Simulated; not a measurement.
# Diamond: band gap under strain

Diamond (C) (space group Fd3̄m, No. 227); a = 3.554 Å. The crystal was stretched or squeezed along [110] and left free in the directions perpendicular to that; bands by Quantum ESPRESSO with PBEsol. The gap is that between the band edges, searched over the whole zone.

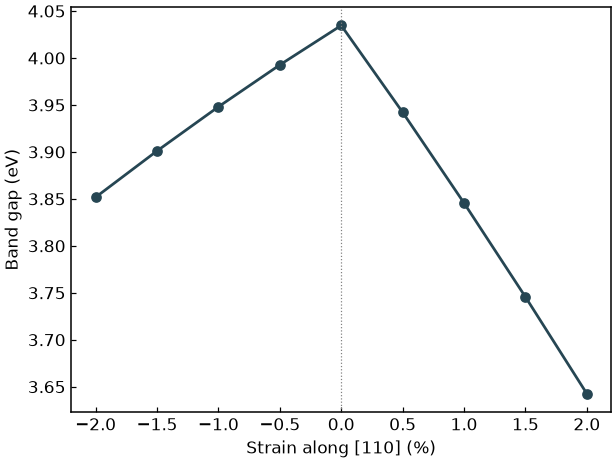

The gap is widest in the unstrained crystal, 4.03 eV, and narrows whichever way it is strained, by about 84 meV per percent of compression and 185 meV per percent of stretching at first. Band edges that are degenerate in the cubic crystal split under strain of either sign, which is why the gap has a peak at rest. Gaps from PBEsol tend to fall short of measured ones.

Values given without a source come from calculations.

Measured cost of this study's runs, whether or not they are used above (Quantum ESPRESSO's pw.x, PBEsol, C, 2 atoms, cutoff 45 Ry), all on 3 MPI ranks of Intel Xeon at 2.80GHz (Skylake/Cascade Lake), shared host:

| run | k-mesh | dense mesh | runs | wall time |
| --- | --- | --- | --- | --- |
| SCF | 8×8×8 | – | 4 | 2.1 to 3.6 s each |
| cell relaxation | 8×8×8 | – | 1 | 4.5 s |
| relaxation of atoms | 8×8×8 | – | 20 | 3.7 to 8.8 s each |
| states at fixed density | 16×16×16 | 16×16×16 | 1 | 12 s |
| bands at fixed density | – | – | 36 | 2.4 to 9.4 s each |
| states at fixed density | 8×8×8 | 8×8×8 | 8 | 3 to 3.8 s each |

Each time is that of one step. Some steps read the files of earlier runs, which need not all be listed here.

[This study's Quantum ESPRESSO runs used version 7.5.]
